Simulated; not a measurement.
# LiF: vibrational heat capacity

Griceite (LiF) in the cubic space group Fm3̄m; a = 3.909 Å. The phonons behind the curve were computed with LDA from force constants that density-functional perturbation theory gave on 4 × 4 × 4 wavevectors, at the computed lattice constants.

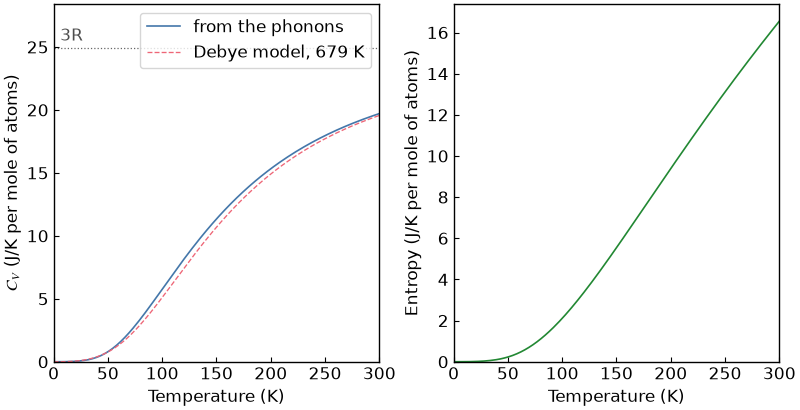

At 300 K the heat capacity is 19.7 J/K per mole of atoms, 79 % of the classical 3R = 24.9. Half of 3R is reached at 162 K. The highest phonon frequency is 668 cm⁻¹, which corresponds to 961 K: far below that temperature the stiffest modes are hardly excited. The dashed line is a Debye model with 679 K, taken from the second moment of the spectrum. It departs most near 122 K, where it is 0.7 J/K lower than the sum over the computed modes. The vibrational entropy at 300 K is 16.5 J/K per mole of atoms. All of this is harmonic, at constant volume.

Cost of the run (DFPT phonons, LDA, LiF, 2 atoms, k-mesh 12×12×12, cutoff 420 eV, q-mesh 4×4×4): 37 s of wall time on 4 threads of Arm Neoverse V1, shared host.
